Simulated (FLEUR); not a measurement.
## YbSe: 7 runs along one coordinate

System: YbSe (Fm-3m, 2 atoms in the cell).
Method: Kohn-Sham DFT of a periodic cell, PBE, all-electron, spin-polarised (FLEUR MaX-R8.1 (later development tree)).

The 7 runs differ only in the geometry, by an even scaling of the cell at fixed fractional positions. The structure derives from an entry of the Crystallography Open Database.

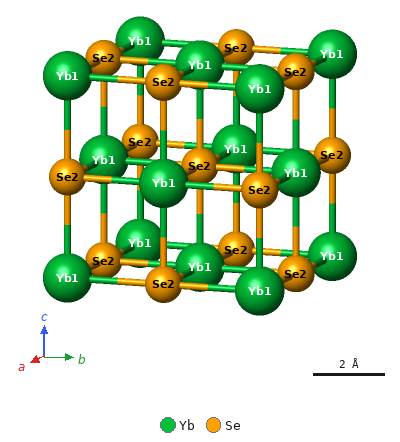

Figure 1. The structure of run 4 (ball-and-stick view of the cell 4 times as large as that of the calculation, set on its symmetry axes, seen slightly off an axis; atoms are numbered from 1 in the order of the input).

## Input of run 4
```
<?xml version="1.0" encoding="UTF-8" standalone="no"?>
<fleurInput fleurInputVersion="0.39">
   <comment>
      YbSe                                                                                                
   </comment>
   <calculationSetup>
      <cutoffs Kmax="4.28" Gmax="13.3" GmaxXC="13.3" numbands="0"/>
      <scfLoop itmax="60" minDistance="0.00001" maxIterBroyd="15" imix="Anderson" alpha="0.05" precondParam="0.0" spinf="2.0" sdNocoIR="T"/>
      <coreElectrons ctail="T" frcor="F" kcrel="0" coretail_lmax="0"/>
      <xcFunctional name="pbe" relativisticCorrections="F"/>
      <magnetism jspins="2"/>
      <soc l_soc="F" theta="0.0" phi="0.0" spav="F"/>
      <expertModes spex="0" secvar="F"/>
      <geometryOptimization l_f="T" forcealpha="1.0" forcemix="BFGS" epsdisp="0.0005" epsforce="0.0002"/>
      <ldaU l_linMix="F" mixParam="0.05" spinf="1.0"/>
   </calculationSetup>
   <cell>
      <bzIntegration valenceElectrons="40.0" mode="hist" fermiSmearingEnergy="0.00183747">
         <kPointListSelection listName="default-1"/>
         <!-- k-points included here -->
         <xi:include xmlns:xi="http://www.w3.org/2001/XInclude" href="kpts.xml"> </xi:include>
      </bzIntegration>
      <!-- symmetry operations included here -->
      <xi:include xmlns:xi="http://www.w3.org/2001/XInclude" href="sym.xml"> </xi:include>
      <bulkLattice scale="1.0">
         <bravaisMatrix>
            <row-1>    0.0000000000000000     5.5435115865141000     5.5435115865141000</row-1>
            <row-2>    5.5435115865141000     0.0000000000000000     5.5435115865141000</row-2>
            <row-3>    5.5435115865141000     5.5435115865141000     0.0000000000000000</row-3>
         </bravaisMatrix>
      </bulkLattice>
   </cell>
   <atomSpecies>
      <species name="Ytterbium 1.001" element="Yb" atomicNumber="70">
         <mtSphere radius="2.66" gridPoints="879" logIncrement="0.015"/>
         <atomicCutoffs lmax="11" lnonsphr="8"/>
         <electronConfig flipSpins="F">
            <coreConfig>(1s1/2) (2s1/2) (2p1/2) (2p3/2) (3s1/2) (3p1/2) (3p3/2) (4s1/2) (3d3/2) (3d5/2) (4p1/2) (4p3/2) (4d3/2) (4d5/2)</coreConfig>
            <valenceConfig>(5s1/2) (5p1/2) (5p3/2) (6s1/2) (4f5/2) (4f7/2)</valenceConfig>
         </electronConfig>
         <energyParameters s="6" p="5" d="5" f="4"/>
         <lo type="SCLO" l="0" n="5" eDeriv="0"/>
         <lo type="HELO" l="1" n="6" eDeriv="0"/>
         <lo type="HELO" l="1" n="6" eDeriv="1"/>
         <lo type="SCLO" l="2" n="5" eDeriv="2"/>
         <lo type="SCLO" l="3" n="4" eDeriv="2"/>
      </species>
      <species name="Selenium (Se)" element="Se" atomicNumber="34">
         <mtSphere radius="2.29" gridPoints="781" logIncrement="0.016"/>
         <atomicCutoffs lmax="9" lnonsphr="7"/>
         <electronConfig flipSpins="F">
            <coreConfig>(1s1/2) (2s1/2) (2p1/2) (2p3/2) (3s1/2) (3p1/2) (3p3/2)</coreConfig>
            <valenceConfig>(3d3/2) (3d5/2) (4s1/2) (4p1/2) (4p3/2)</valenceConfig>
            <stateOccupation state="(4p1/2)" spinUp="0.666667" spinDown="0.666667"/>
            <stateOccupation state="(4p3/2)" spinUp="1.333333" spinDown="1.333333"/>
         </electronConfig>
         <energyParameters s="4" p="4" d="4" f="4"/>
         <lo type="SCLO" l="2" n="3" eDeriv="0"/>
         <lo type="SCLO" l="0" n="4" eDeriv="2"/>
         <lo type="SCLO" l="1" n="4" eDeriv="2"/>
         <lo type="SCLO" l="3" n="4" eDeriv="2"/>
      </species>
   </atomSpecies>
   <atomGroups>
      <atomGroup species="Ytterbium 1.001">
         <relPos label="                   1">.0000000000 .0000000000 .0000000000</relPos>
         <force calculate="T" relaxXYZ="TTT"/>
      </atomGroup>
      <atomGroup species="Selenium (Se)">
         <relPos label="                   2">1.000/2.000 1.000/2.000 1.000/2.000</relPos>
         <force calculate="T" relaxXYZ="TTT"/>
      </atomGroup>
   </atomGroups>
   <output dos="F" band="F" slice="F">
      <checks vchk="F" cdinf="F"/>
      <bandDOS minEnergy="-.5*Htr" maxEnergy="0.5*Htr" sigma="0.015" storeEVData="T"/>
      <vacuumDOS vacdos="F" integ="F" star="F" nstars="0" locx1="0.0" locy1="0.0" locx2="0.0" locy2="0.0" nstm="0" tworkf="0.0"/>
      <unfoldingBand unfoldBand="F" supercellX="1" supercellY="1" supercellZ="1"/>
      <plotting iplot="0" polar="F">
         <plot TwoD="T" vec1="  1.0  0.0  0.0" vec2="  0.0  1.0  0.0" vec3="  0.0  0.0  1.0" zero="  0.0  0.0  0.0" file="plot"/>
      </plotting>
      <chargeDensitySlicing numkpt="0" minEigenval="0.0" maxEigenval="0.0" nnne="0" pallst="F"/>
      <specialOutput eonly="F"/>
      <moessbauerParams electricFieldGradient="T" isomerShift="T" coreHyperfine="T" valenceHyperfine="T"/>
      <magneticCircularDichroism mcd="F" energyLo="-10.0" energyUp="0.0"/>
   </output>
  <!-- We include the file relax.xml here to enable relaxations (see documentation) -->
  <xi:include xmlns:xi="http://www.w3.org/2001/XInclude" href="relax.xml"> <xi:fallback/> </xi:include>
</fleurInput>
```

Command:
```bash
inpgen -f crystal.txt -profile fastHighL; fleur_MPI -warn_only
```

Lattice vectors (Å) and fractional positions of run 4:
```
   0.000000    2.933500    2.933500
   2.933500    0.000000    2.933500
   2.933500    2.933500    0.000000
Yb  0.000000  0.000000  0.000000
Se  0.500000  0.500000  0.500000
```

Run 3 has the same physical settings and fractional positions; its lattice vectors (Å) are:
```
   0.000000    2.913811    2.913811
   2.913811    0.000000    2.913811
   2.913811    2.913811    0.000000
```

## Results, with one run withheld

| run | volume per atom (Å³) | free energy per atom, from the lowest run given (meV) |
| --- | --- | --- |
| 1 | 23.729 | 13.31 |
| 2 | 24.234 | 5.18 |
| 3 | 24.739 | ? |
| 4 | 25.244 | 0.00 |
| 5 | 25.749 | 2.23 |
| 6 | 26.254 | 7.25 |
| 7 | 26.759 | 14.80 |

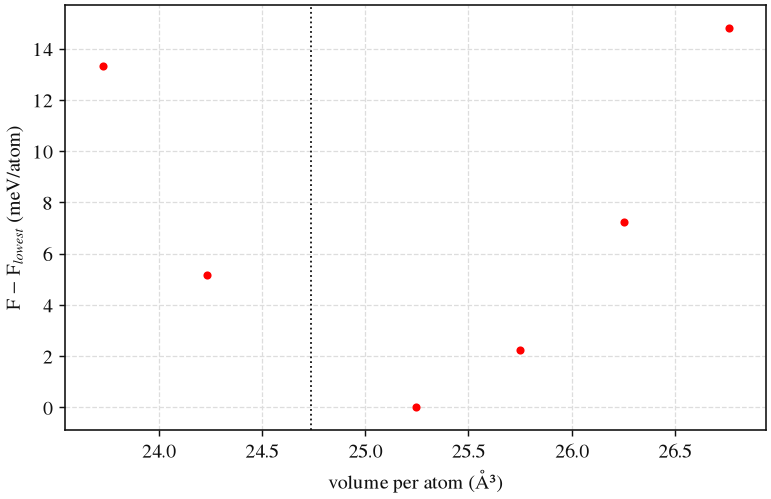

Figure 2. Free energy per atom of the runs given; the dotted line marks run 3.

Estimate the energy of run 3 from the others.

A cubic polynomial in V^(−2/3) (the Birch–Murnaghan form), fitted to the 6 runs given, misses them by under 0.01 meV per atom. With x = V^(−2/3) − 0.11606 Å⁻², it reads F = 0.082058 − 662.08 x + 6.4967e+05 x² + 4.4396e+05 x³ (meV per atom). At run 3 it gives 0.87 meV per atom, and the run itself gives 0.83. The fit has its minimum at 25.126 Å³ per atom, where V d²F/dV² gives 50.1 GPa: the bulk modulus at this level, since symmetry fixes the shape and the positions.

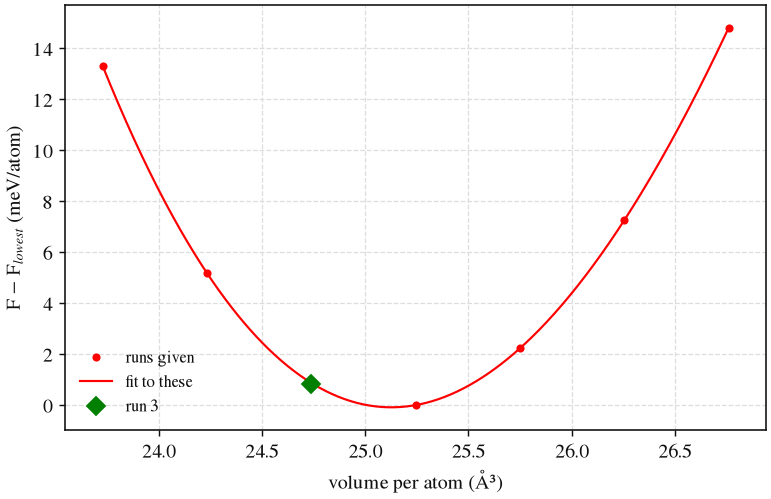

Figure 3. The fit and the withheld run.

## Output (run 3)
```
Welcome to FLEUR        (www.flapw.de)
      MaX-Release 8.1          (www.max-centre.eu)

 ========== k-point set info ==========
 Selected k-point list: default-1
 k-point list type: mesh
 8 x 8 x 8
 Number of k points: 29

 ------------Calculation Setup---------------------------
 Number of MPI-tasks      :            1
 Number of PE/node        :            1
 Number of OMP-threads    :            1
 Most efficient MPI parallelization for:
           1          29
 Additional eigenvalue parallelization possible
 Number of basis functions:          529
 Approximate size of matrices (H+S) per k-point:         0.004 GB
 --------------------------------------------------------

 Iteration:     1   Distance:      49.12715688 me/bohr^3

 Iteration:     2   Distance:       5.47560263 me/bohr^3

 Iteration:     3   Distance:       5.28675437 me/bohr^3

 Iteration:     4   Distance:       3.95722022 me/bohr^3

 Iteration:     5   Distance:       2.02988460 me/bohr^3

 Iteration:     6   Distance:       5.56207652 me/bohr^3

 Iteration:     7   Distance:       2.05085081 me/bohr^3

 Iteration:     8   Distance:       0.99136990 me/bohr^3

 Iteration:     9   Distance:       0.15349305 me/bohr^3

 Iteration:    10   Distance:       0.02994506 me/bohr^3

 Iteration:    11   Distance:       0.05251877 me/bohr^3

 Iteration:    12   Distance:       0.00382065 me/bohr^3

 Iteration:    13   Distance:       0.01101923 me/bohr^3

 Iteration:    14   Distance:       0.00218367 me/bohr^3

 Iteration:    15   Distance:       0.00213678 me/bohr^3

 Iteration:    16   Distance:       0.00105167 me/bohr^3

 Iteration:    17   Distance:       0.00029239 me/bohr^3

 Iteration:    18   Distance:       0.00006462 me/bohr^3

 Iteration:    19   Distance:       0.00003120 me/bohr^3

 Iteration:    20   Distance:       0.00010753 me/bohr^3

 Iteration:    21   Distance:       0.00000715 me/bohr^3

 ********************************************************************
 Run finished successfully
 Stop message:
   all done
 ********************************************************************
```

Wall time of the runs with 2 atoms in the input: PBE equation of state (6 runs), 99 s to 1.9 min each; PBE single point, 2.9 min. They ran on one thread of Arm Neoverse V2. This isn't a like-for-like benchmark. The hosts were shared, so the times are rough.
